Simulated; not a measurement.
# Field-gradient calculation of LiCu₆OF₁₁ (part 1 of 4)

LiCu₆OF₁₁ (P1, 19 atoms in the cell), computed with DFT, PBE, plane-wave PAW, default files, scalar-relativistic, spin-polarised.

The structure derives from a Materials Project entry. Figures and captions count atoms from 1; the log counts them from 0 in places.

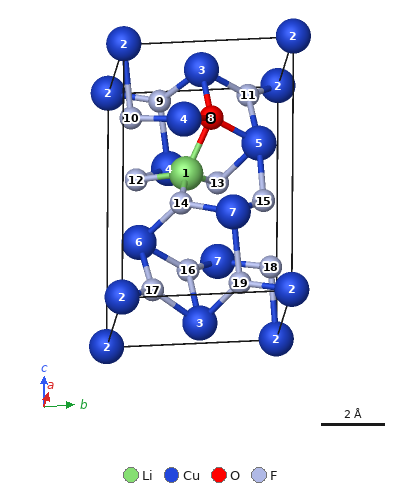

*The structure as given in the input (ball-and-stick view of the cell of the calculation, seen at an oblique angle; atoms are numbered from 1 in the order of the input).*

**Input**
```yaml
crystal:
  lattice:
    - [4.8188953684, 0.0, 0.0]
    - [0.1179705232, 5.4736517109, 0.0]
    - [0.5051709633, 0.6454027031, 8.4111348626]
  atoms:
    - { symbol: Li, position: [0.519826, 0.414941, 0.573232] }
    - { symbol: Cu, position: [0.004756, 0.999181, 0.002833], spin: 1.0 }
    - { symbol: Cu, position: [0.522364, 0.501861, 0.979474], spin: 1.0 }
    - { symbol: Cu, position: [0.994798, 0.358279, 0.696339], spin: 1.0 }
    - { symbol: Cu, position: [0.509826, 0.844446, 0.681373], spin: 1.0 }
    - { symbol: Cu, position: [0.502006, 0.142117, 0.312558], spin: 1.0 }
    - { symbol: Cu, position: [0.994339, 0.65228, 0.321191], spin: 1.0 }
    - { symbol: O, position: [0.681808, 0.54763, 0.757676] }
    - { symbol: F, position: [0.214326, 0.283845, 0.921979] }
    - { symbol: F, position: [0.789673, 0.064169, 0.749846] }
    - { symbol: F, position: [0.286712, 0.798318, 0.915442] }
    - { symbol: F, position: [0.298225, 0.141236, 0.599415] }
    - { symbol: F, position: [0.209023, 0.629219, 0.59001] }
    - { symbol: F, position: [0.77695, 0.363983, 0.407331] }
    - { symbol: F, position: [0.691538, 0.857872, 0.41895] }
    - { symbol: F, position: [0.306744, 0.449551, 0.231641] }
    - { symbol: F, position: [0.715487, 0.204821, 0.081826] }
    - { symbol: F, position: [0.199432, 0.94638, 0.250127] }
    - { symbol: F, position: [0.796055, 0.712371, 0.079069] }
magnetization:
  spin_polarized: true
kpoints:
  mp_grid: { grid: [4, 4, 3] }
scf:
  occupations: { method: fermi_dirac, width: 0.02 }
hamiltonian:
  xc: pbe
  pseudopotentials: { kind: paw }
output:
  forces: true
  stress: true
  populations: true
  efg:
    quadrupole_moments_barn: { Li: -0.0401, Cu: -0.22, O: -0.02558 }
    contact_densities: true
```

Run on 2 threads of Arm Neoverse V2, 24 GiB of memory available, shared host.

Launched with:
```bash
dft run input.yaml --threads 2 --pin off --max-ram 5120MiB --backend cpu --events-out ev --progress --plain --runs-dir out
```

**Output**
```
Engine: dft, aarch64-unknown-linux-gnu
Pseudopotentials: kind: paw
Pseudopotential: Li, paw, valence charge 3, recommended cutoff 420 eV (normal), Li.paw
Pseudopotential: Cu, paw, valence charge 19, recommended cutoff 420 eV (normal), Cu.paw
Pseudopotential: O, paw, valence charge 6, recommended cutoff 420 eV (normal), O.paw
Pseudopotential: F, paw, valence charge 7, recommended cutoff 420 eV (normal), F.paw
Functional definition: PBE
  parameter kappa = 0.804
  parameter beta = 0.06672455060314922
  exchange = pbe_x(kappa = kappa, mu = beta*pi^2/3)
  correlation = pbe_c(beta = beta)
Crystal: 19 atoms, lattice volume = 221.860 Å³
Basis set: ecut = 420 eV, 4313 PW (Γ), exchange–correlation on 72×80×120 points (8 copies of the dense FFT grid, shifted against one another)
Bands: 124, of which v1, the nominal top of the filled ones, is band 100 counted from 1 (99 counted from 0)
Symmetry: 1 space group operations
Space group: P1 (ITA 1), of the structure as read, at distance tolerance 6.1e-5 Å
Magnetic group: BNS 1.1 (UNI 1), of the structure as read, at distance tolerance 6.1e-5 Å
k-points: 26 of 48 (time reversal used)
Non-local potential: Li, projectors of the file, l = 0: 3, l = 1: 2, l = 2: 1
Non-local potential: Cu, projectors of the file, l = 0: 3, l = 1: 2, l = 2: 3, l = 3: 1
Non-local potential: O, projectors of the file, l = 0: 2, l = 1: 2, l = 2: 1
Non-local potential: F, projectors of the file, l = 0: 2, l = 1: 2, l = 2: 1
PAW form: soft (Blöchl's): semilocal exchange-correlation on the pseudo side does not see the compensation charge
PAW one-centre angular grid: Li, 110 points (default); XC on 64 Gauss nodes
PAW one-centre angular grid: Cu, 590 points (default); XC on 64 Gauss nodes
PAW one-centre angular grid: O, 110 points (default); XC on 64 Gauss nodes
PAW one-centre angular grid: F, 110 points (default); XC on 64 Gauss nodes
Initial density: superposition of atomic densities (chi_scale 0.1, normalization cell, long waves kept (reshape's long-wave potential 0.85 eV rms))
Starting moments: Σ|m| = 6 μB on 6 of 19 sites
Initial wavefunctions: pseudopotential atomic-orbital guess
Functional: x = pbe(κ = 0.804, μ = 0.2195149727645171), c = pbe(β = 0.06672455060314922)
```

Run time: the run behind this (19 atoms in its input) took 5.4 min on 2 threads of Arm Neoverse V2. The machine was shared, so the time is rough. The program was a development build.
